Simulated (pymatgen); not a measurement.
# Hf: neutron powder diffraction

Hf is hexagonal, space group P6₃/mmc (No. 194). This is a computed pattern, not a measured one: kinematic neutron intensities for neutrons of 1.494 Å from 10° to 120°, with a B factor of 0.5 Å², nuclear scattering alone. Lines under 0.5 % of the strongest are left out.

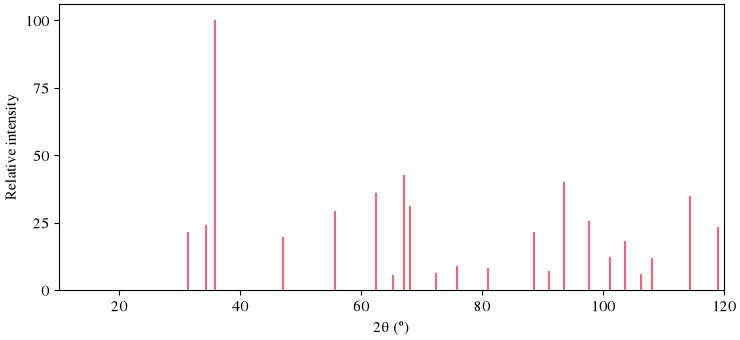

**Which spacing of lattice planes gives the strongest line?** d = λ / (2 sin θ) = 1.4940 / (2 × sin 17.915°) = 2.428 Å; the planes are (101).

**Where would the line at 68.04° stand with neutrons of 2.4 Å?** The spacing stays at 1.335 Å, so sin θ = 2.4 / (2 × 1.335) = 0.8989 and 2θ = 128.0°.

**(110) stands at 55.73° and (002) at 34.36°. What are a and c of this hexagonal cell?** (110) gives a = d√(4(h² + hk + k²)/3) = 1.598 × 2.000 = 3.20 Å; (002) gives c = 2d = 2 × 2.529 = 5.06 Å.

Cost of the run (pymatgen, neutron powder pattern, Hf): 2.5 s of wall time on 1 thread of Arm Neoverse N1, shared host.
